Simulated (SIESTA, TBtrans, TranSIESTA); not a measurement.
# Transport through 2 layers of MgO(001) between Fe(100) leads, part 3 of 4

The experiment to be met: epitaxial Fe/MgO/Fe(001) junctions reach 405 % at room temperature with 1.50 nm of MgO and 914 % at 3 K with 2.18 nm (Exceeding 400% tunnel magnetoresistance at room temperature in epitaxial Fe/MgO/Fe(001) junctions (2021), arXiv 2011.08739). How much does the conductance of 2 layers of MgO(001) between Fe(100) leads change when one lead's moments are turned? The current runs along the third cell vector; the first and last atoms are layers of the leads.

SIESTA 5.4.2, TranSIESTA 5.4.2 and TBtrans 5.4.2; PBE, numerical atomic orbitals (SZP), PseudoDojo norm-conserving files converted to PSML; Green functions with half-infinite leads (the session's first sound run).

So far. Step 2 (Bulk run of the lead): SIESTA lists orbital radii in bohr. The longest on the lead's atoms, 6.58 bohr, is 3.48 Å, so two such orbitals overlap up to 6.96 Å; the nearest atoms of layers two apart are 10.11 Å apart. The projectors of the pseudopotentials let the Hamiltonian reach a little farther than the overlap. Step 3 (Self-consistent junction, 0 V, case parallel): The open region is not held to a fixed charge; it ends 6.0e-4 electron over neutrality, which is small.

### Step 4. T(E) at 0 V, case parallel

This step: PBE, numerical atomic orbitals (SZP), PseudoDojo norm-conserving files converted to PSML; open system by non-equilibrium Green functions (TBtrans 5.4.2).

T(E) comes from the Green function of the saved Hamiltonian with both leads attached, energy by energy.

TBT.fdf reads:

```
TS.Voltage 0 eV
%block TBT.k
  18 0 0 0.0
  0 18 0 0.0
  0 0 1 0.0
%endblock TBT.k
%block TBT.Contour.line
  from -1.02 eV to 1.02 eV
  delta 0.04 eV
  method mid-rule
%endblock TBT.Contour.line
TBT.T.Bulk true
TBT.DOS.Gf true
TBT.T.Eig 0
TBT.Elecs.Eta 0.0001 eV
%include DEV.fdf
```

Command:

```sh
OMP_NUM_THREADS=1 mpirun -n 4 tbtrans TBT.fdf > parallel.tbt0.out
```

The log of the run:

```text
[set-up: chosen lines alone; mixer, timer, moment and ruler lines and repeats of a warning are left out throughout]
                           *  WELCOME TO TBtrans  *
reinit: Reading from file TBT.fdf
reinit: System Label: DEV
tbt: Number of transport k-points = 164
tbt: Electronic temperature (reference)             =  300.0000 K
tbt: No applied bias
tbt:           >> Electrodes <<
tbt: >> Left
tbt:   Chemical shift                               =    0.000000 eV
tbt:   Electronic temperature                       =  300.000000 K
tbt:   Electrode self-energy imaginary Eta          =  0.1000E-03 eV
tbt: >> Right
tbt:   Chemical shift                               =    0.000000 eV
tbt:   Electronic temperature                       =  300.000000 K
tbt:   Electrode self-energy imaginary Eta          =  0.1000E-03 eV
ts:              >> TBtrans contour <<
 Left principal cell is perfect!
 Right principal cell is perfect!
Region (8): [A]-device
  [ 7 -- 14 ]
  [ 1 -- 6 ]
  [ 15 -- 20 ]
  [ 10 -- 14 ]
Region (2): [TRI] device region
tbt: [memory] sum of electrode and sparse: 6.042 MB
tbt: Estimated file size of DEV.TBT_UP.nc: 7.827 MB
[...]
Currents (ensure entire Fermi function window):
Left -> Right, V [V] / I [A]:  0.00000     V /  0.00000     A
Left -> Right, V [V] / P [W]:  0.00000     V /  0.00000     W
[...]
tbt: Estimated file size of DEV.TBT_DN.nc: 7.827 MB
[...]
Currents (ensure entire Fermi function window):
Left -> Right, V [V] / I [A]:  0.00000     V /  0.00000     A
Left -> Right, V [V] / P [W]:  0.00000     V /  0.00000     W
```

The job ended after 3.5 min (4 MPI ranks of Arm Neoverse V1, shared host; peak memory 0.26 GiB).

Numbers from this step:

```
transmission of spin up   : 0.06535
transmission of spin down : 0.1020
open channels, spin up    : 2.047
open channels, spin down  : 0.6721
conductance               : 0.06753 G₀
conductance per area      : 6.53e13 S/m²
```

Each spin. Table of transmission by energy, zero at the Fermi level:

```
energy (eV)      up     down
     -1.000  0.0543   0.0261
     -0.880  0.0617   0.0298
     -0.840  0.0587   0.0310
     -0.680  0.0596   0.0352
     -0.640  0.0652   0.0363
     -0.520  0.0603   0.0258
     -0.400  0.0632   0.0106
     -0.360  0.0669   0.0102
     -0.240  0.0635   0.0109
     -0.080  0.0646   0.0488
      0.000  0.0653    0.102
      0.080  0.0657   0.0124
      0.240  0.0675  0.00124
      0.400  0.0697  0.00129
      0.520  0.0709   9.9e-4
      0.680  0.0725  0.00103
      0.840  0.0739  0.00276
      1.000  0.0755  0.00676
```

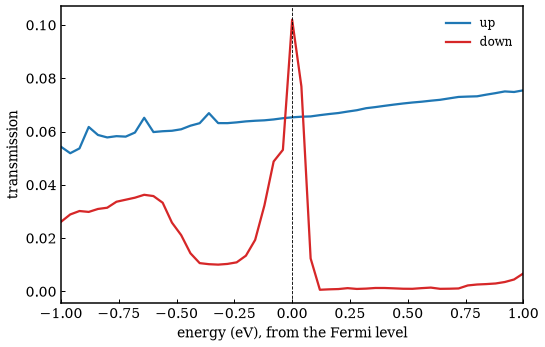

Transmission against energy.

At the mean Fermi level; k in fractions of b1, b2. Transmission by k, spin up, the first 40 of 164 rows:

| k1 | k2 | weight | t |
| --- | --- | --- | --- |
| -0.4444 | 0 | 0.006173 | 0.03866 |
| -0.3889 | 0 | 0.006173 | 0.01934 |
| -0.3333 | 0 | 0.006173 | 0.00143 |
| -0.2778 | 0 | 0.006173 | 0.01115 |
| -0.2222 | 0 | 0.006173 | 0.08608 |
| -0.1667 | 0 | 0.006173 | 0.2703 |
| -0.1111 | 0 | 0.006173 | 0.556 |
| -0.05556 | 0 | 0.006173 | 0.7959 |
| 0 | 0 | 0.003086 | 0.8728 |
| 0.5 | 0 | 0.003086 | 0.001835 |
| -0.4444 | 0.05556 | 0.006173 | 0.02968 |
| -0.3889 | 0.05556 | 0.006173 | 0.01822 |
| -0.3333 | 0.05556 | 0.006173 | 0.002318 |
| -0.2778 | 0.05556 | 0.006173 | 0.009936 |
| -0.2222 | 0.05556 | 0.006173 | 0.07438 |
| -0.1667 | 0.05556 | 0.006173 | 0.2295 |
| -0.1111 | 0.05556 | 0.006173 | 0.4812 |
| -0.05556 | 0.05556 | 0.006173 | 0.7127 |
| 0 | 0.05556 | 0.006173 | 0.7959 |
| 0.05556 | 0.05556 | 0.006173 | 0.7127 |
| 0.1111 | 0.05556 | 0.006173 | 0.4812 |
| 0.1667 | 0.05556 | 0.006173 | 0.2295 |
| 0.2222 | 0.05556 | 0.006173 | 0.07438 |
| 0.2778 | 0.05556 | 0.006173 | 0.009936 |
| 0.3333 | 0.05556 | 0.006173 | 0.002318 |
| 0.3889 | 0.05556 | 0.006173 | 0.01822 |
| 0.4444 | 0.05556 | 0.006173 | 0.02968 |
| 0.5 | 0.05556 | 0.006173 | 4.10e-9 |
| -0.4444 | 0.1111 | 0.006173 | 0.0108 |
| -0.3889 | 0.1111 | 0.006173 | 0.0104 |
| -0.3333 | 0.1111 | 0.006173 | 0.003022 |
| -0.2778 | 0.1111 | 0.006173 | 0.009818 |
| -0.2222 | 0.1111 | 0.006173 | 0.04535 |
| -0.1667 | 0.1111 | 0.006173 | 0.139 |
| -0.1111 | 0.1111 | 0.006173 | 0.3029 |
| -0.05556 | 0.1111 | 0.006173 | 0.4812 |
| 0 | 0.1111 | 0.006173 | 0.556 |
| 0.05556 | 0.1111 | 0.006173 | 0.4812 |
| 0.1111 | 0.1111 | 0.006173 | 0.3029 |
| 0.1667 | 0.1111 | 0.006173 | 0.139 |

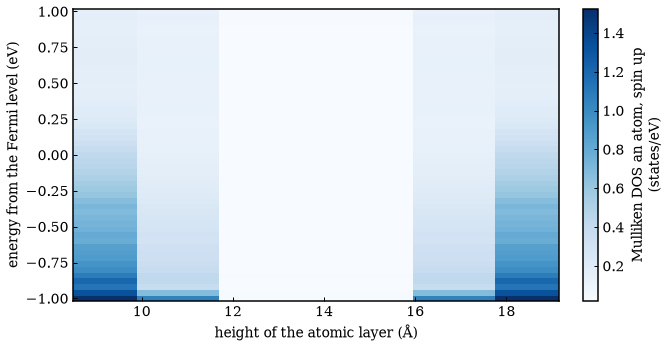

Mulliken DOS an atom, spin up over height of the atomic layer and energy from the Fermi level.

At the mean Fermi level; k in fractions of b1, b2. Transmission by k, spin down, the first 40 of 164 rows:

```
      k1       k2    weight         t
 -0.4444        0  0.006173   3.21e-7
 -0.3889        0  0.006173   2.13e-6
 -0.3333        0  0.006173   1.50e-5
 -0.2778        0  0.006173   1.77e-4
 -0.2222        0  0.006173   3.01e-4
 -0.1667        0  0.006173   4.46e-4
 -0.1111        0  0.006173   7.05e-4
-0.05556        0  0.006173  0.001124
       0        0  0.003086  0.002788
     0.5        0  0.003086  0.003035
 -0.4444  0.05556  0.006173    0.1655
 -0.3889  0.05556  0.006173    0.1004
 -0.3333  0.05556  0.006173    0.1301
 -0.2778  0.05556  0.006173     0.269
 -0.2222  0.05556  0.006173    0.9618
 -0.1667  0.05556  0.006173  0.002784
 -0.1111  0.05556  0.006173   9.57e-4
-0.05556  0.05556  0.006173  0.001265
       0  0.05556  0.006173  0.001124
 0.05556  0.05556  0.006173  0.001265
  0.1111  0.05556  0.006173   9.57e-4
  0.1667  0.05556  0.006173  0.002784
  0.2222  0.05556  0.006173    0.9618
  0.2778  0.05556  0.006173     0.269
  0.3333  0.05556  0.006173    0.1301
  0.3889  0.05556  0.006173    0.1004
  0.4444  0.05556  0.006173    0.1655
     0.5  0.05556  0.006173   2.44e-8
 -0.4444   0.1111  0.006173   1.67e-5
 -0.3889   0.1111  0.006173    0.9837
 -0.3333   0.1111  0.006173    0.5547
 -0.2778   0.1111  0.006173    0.9524
 -0.2222   0.1111  0.006173   4.64e-6
 -0.1667   0.1111  0.006173  0.002374
 -0.1111   0.1111  0.006173  0.001764
-0.05556   0.1111  0.006173   9.57e-4
       0   0.1111  0.006173   7.05e-4
 0.05556   0.1111  0.006173   9.57e-4
  0.1111   0.1111  0.006173  0.001764
  0.1667   0.1111  0.006173  0.002374
```

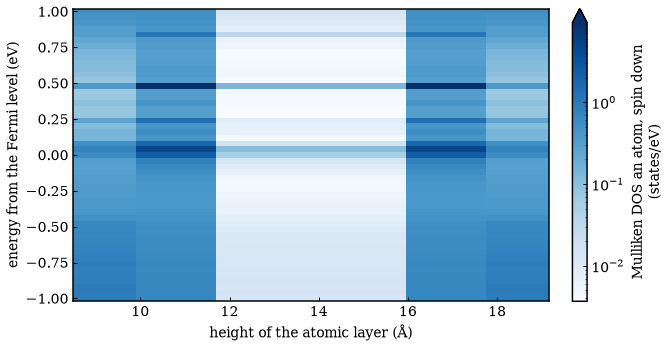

Mulliken DOS an atom, spin down over height of the atomic layer and energy from the Fermi level.

Each spin. The open channels of the lead by energy, zero at the Fermi level:

| energy (eV) | up | down |
| --- | --- | --- |
| -1.000 | 2.45 | 2.54 |
| -0.800 | 2.58 | 2.39 |
| -0.600 | 2.37 | 1.91 |
| -0.400 | 2.15 | 1.15 |
| -0.200 | 2.15 | 0.783 |
| 0.000 | 2.05 | 0.672 |
| 0.200 | 1.75 | 0.691 |
| 0.400 | 1.20 | 0.814 |
| 0.600 | 1.11 | 1.02 |
| 0.800 | 1.14 | 1.43 |
| 1.000 | 1.19 | 2.01 |

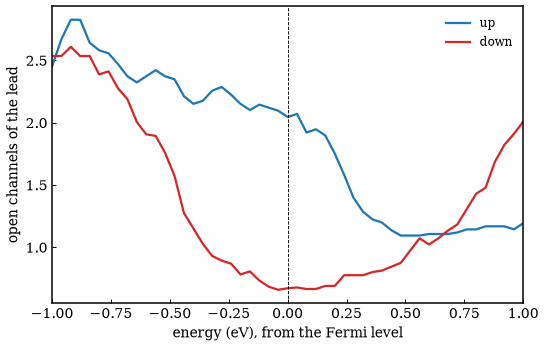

Open channels of the lead against energy.

The density of states has structure finer than the step of the table below, so its rows give means over 0.2 eV, whole bins alone (the curve runs from -1 to 1 eV). Peaks (eV: height): down 0.04: 12.2, 0.48: 29.9.

Each spin; device region. The density of states by energy, zero at the Fermi level; means over each step; values in states/eV:

| energy (eV) | up | down |
| --- | --- | --- |
| -0.8 | 2.90 | 3.10 |
| -0.6 | 2.34 | 2.68 |
| -0.4 | 1.99 | 1.86 |
| -0.2 | 1.57 | 1.64 |
| 0.0 | 1.20 | 5.32 |
| 0.2 | 0.857 | 1.77 |
| 0.4 | 0.715 | 5.24 |
| 0.6 | 0.715 | 2.37 |
| 0.8 | 0.696 | 1.57 |

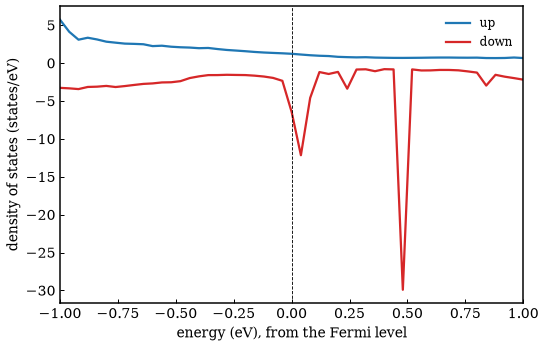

Density of states against energy. Down spins are drawn negative.

The conductance is 0.0675 G0. That is a thermal mean; T at the Fermi level itself gives 0.0837 G0, and T(E) is not smooth near it. By hand: With G0 = 2e²/h = 77.48 µS, G = 0.0675 × 77.48 µS = 5.23 µS, a resistance of 191 kΩ a cell. Per area that is a resistance of 0.0153 Ω µm².

### Step 5. The second electrode, moments turned, case antiparallel

This step: PBE, numerical atomic orbitals (SZP), PseudoDojo norm-conserving files converted to PSML; periodic bulk run (SIESTA 5.4.2).

System of this step: principal layer of the right lead, moments turned. The cell holds 6 atoms: 6 Fe. Cell: a = 2.830 Å, b = 2.830 Å, c = 8.490 Å, α = 90.0°, β = 90.0°, γ = 90.0°. The structure's axis is c.

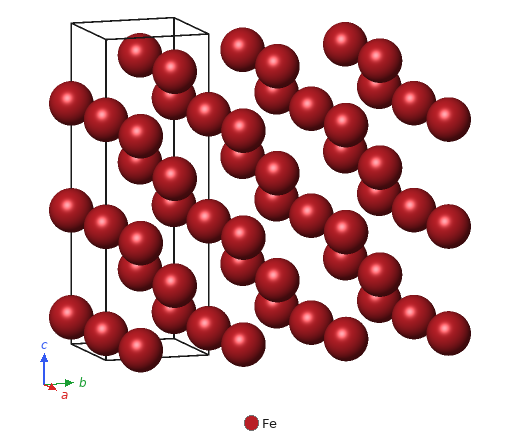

The cell of this step (iron red). 2×3×1 cells are drawn. Some periodic images of atoms are drawn too.

With opposed moments the two leads differ, so the upper one needs an electrode run of its own, started with the moments turned.

ELECR.fdf reads:

```
SystemLabel ELECR
NumberOfAtoms 6
NumberOfSpecies 3
%block ChemicalSpeciesLabel
  1 26 Fe
  2 8 O
  3 12 Mg
%endblock ChemicalSpeciesLabel
LatticeConstant 1.0 Ang
%block LatticeVectors
  2.830000 0.000000 0.000000
  0.000000 2.830000 0.000000
  0.000000 0.000000 8.490000
%endblock LatticeVectors
AtomicCoordinatesFormat Ang
%block AtomicCoordinatesAndAtomicSpecies
  0.000000 0.000000 0.707500 1
  1.415000 1.415000 2.122500 1
  0.000000 0.000000 3.537500 1
  1.415000 1.415000 4.952500 1
  0.000000 0.000000 6.367500 1
  1.415000 1.415000 7.782500 1
%endblock AtomicCoordinatesAndAtomicSpecies
%block DM.InitSpin
  1 -2.50
  2 -2.50
  3 -2.50
  4 -2.50
  5 -2.50
  6 -2.50
%endblock DM.InitSpin
XC.Functional GGA
XC.Authors PBE
PAO.BasisSize SZP
PAO.EnergyShift 0.01 Ry
PAO.SplitNorm 0.15
Mesh.Cutoff 300 Ry
ElectronicTemperature 300 K
Spin polarized
MaxSCFIterations 200
SCF.MustConverge true
SCF.DM.Tolerance 0.0001
SCF.H.Tolerance 0.001 eV
SCF.Mixer.Method Pulay
SCF.Mixer.Weight 0.05
SCF.Mixer.History 10
WriteMullikenPop 1
%block kgrid.MonkhorstPack
  10 0 0 0.0
  0 10 0 0.0
  0 0 12 0.0
%endblock kgrid.MonkhorstPack
Diag.ParallelOverK true
TS.HS.Save true
TS.DE.Save true
```

Command:

```sh
OMP_NUM_THREADS=1 mpirun -n 4 siesta ELECR.fdf > antiparallel.lead2.out
```

The log of the run:

```text
[set-up: chosen lines alone; mixer, timer, moment and ruler lines and repeats of a warning are left out throughout]
                           *  WELCOME TO SIESTA  *
reinit: Reading from file ELECR.fdf
reinit: System Label: ELECR
Semicore shell(s) with  8 electrons included in the valence for Fe
Semicore shell(s) with  8 electrons included in the valence for Mg
# WARNING: This information might be incomplete!
siesta: System type = bulk
initatomlists: Number of atoms, orbitals, and projectors:      6    78   108
redata: Spin configuration                          = collinear
redata: Mesh Cutoff                                 =   300.0000 Ry
redata: Max. number of SCF Iter                     =      200
Total number of electrons:    96.000000
siesta: k-grid: Number of k-points = 660
Attempting to read DM from file... Failed...
InitMesh: MESH = 30 x 30 x 90 = 81000
InitMesh: Mesh cutoff (required, used) =   300.000   310.579 Ry
[...]
iscf     Eharris(eV)        E_KS(eV)     FreeEng(eV)     dDmax    Ef(eV) dHmax(eV)
   scf:    1   -20419.090924   -20449.811251   -20449.823120  0.896636 -2.152376  6.772622
   scf:    2   -20451.669290   -20450.753535   -20450.765372  0.015011 -2.371449  6.086415
   scf:    3   -20456.165878   -20454.709332   -20454.722954  0.114936 -4.292566  0.349335
   scf:    4   -20454.660413   -20454.685937   -20454.699814  0.002673 -4.338541  0.462130
   scf:    5   -20454.861931   -20454.778196   -20454.790632  0.020664 -4.174720  0.087600
   scf:    6   -20454.766996   -20454.773615   -20454.786085  0.004013 -4.122147  0.178266
   scf:    7   -20454.784018   -20454.779689   -20454.792180  0.005648 -4.169346  0.019941
   scf:    8   -20454.779708   -20454.779745   -20454.792201  0.000664 -4.159598  0.032941
   scf:    9   -20454.780692   -20454.780166   -20454.792570  0.001902 -4.159642  0.013334
   scf:   10   -20454.780093   -20454.780135   -20454.792527  0.000218 -4.156030  0.023987
   scf:   11   -20454.780173   -20454.780168   -20454.792576  0.000295 -4.161417  0.007571
   scf:   12   -20454.780281   -20454.780212   -20454.792615  0.001040 -4.159159  0.005643
   scf:   13   -20454.780208   -20454.780211   -20454.792619  0.000081 -4.160729  0.000404
SCF Convergence by DM+H criterion
max |DM_out - DM_in|         :     0.0000807984
max |H_out - H_in|      (eV) :     0.0004036741
SCF cycle converged after 13 iterations
[...]
siesta: E_KS(eV) =           -20454.7802
[...]
Max    0.000000    constrained
[...]
siesta: Final energy (eV):
siesta:  Band Struct. =   -3445.798963
siesta:       Kinetic =    9469.962287
siesta:       Hartree =    5050.785949
siesta:         Edftu =       0.000000
siesta:       Eso     =       0.000000
siesta:    Ext. field =       0.000000
siesta:         Exch. =   -2753.308846
siesta:         Corr. =    -157.732178
siesta:     Bulk bias =       0.000000
siesta:   Exch.-corr. =   -2911.041024
siesta:  Ion-electron =  -20092.945473
siesta:       Ion-ion =  -11971.541950
siesta:       Ekinion =       0.000000
siesta: D3 dispersion =       0.000000
siesta:         Total =  -20454.780211
siesta:         Fermi =      -4.160729
[...]
WARNING: BASIS_ENTHALPY and BASIS_HARRIS_ENTHALPY files are deprecated. They will be removed in future releases.
[...]
Mulliken Atomic Populations:
Atom #   charge [q] valence [e]      Sz [e]  Species
     1     0.000000   16.000000   -2.143884  Fe
     2     0.000000   16.000000   -2.143884  Fe
     3     0.000000   16.000000   -2.143884  Fe
     4    -0.000000   16.000000   -2.143884  Fe
     5    -0.000000   16.000000   -2.143884  Fe
     6    -0.000000   16.000000   -2.143884  Fe
-------------------------------------------
 Total    -0.000000              -12.863305
[...]
Job completed
Job completed
```

Elapsed: 34 s, on 4 MPI ranks; peak memory 0.73 GiB.

This step gave:

```yaml
orbitals: 78
```

[end of part 3 of 4]

[Logs are printed without paths, hosts, clocks, repeated set-up lines and the standing remarks that a program may print on its own settings, such as how far it seeks lower states.]

[Hosts, paths, dates, database ids (printed as entryN), source tags and the programs' standing remarks are cut or masked in the printed files.]

[The hand estimate by Mott's formula is printed only where it lies within 25 % of the full integral.]
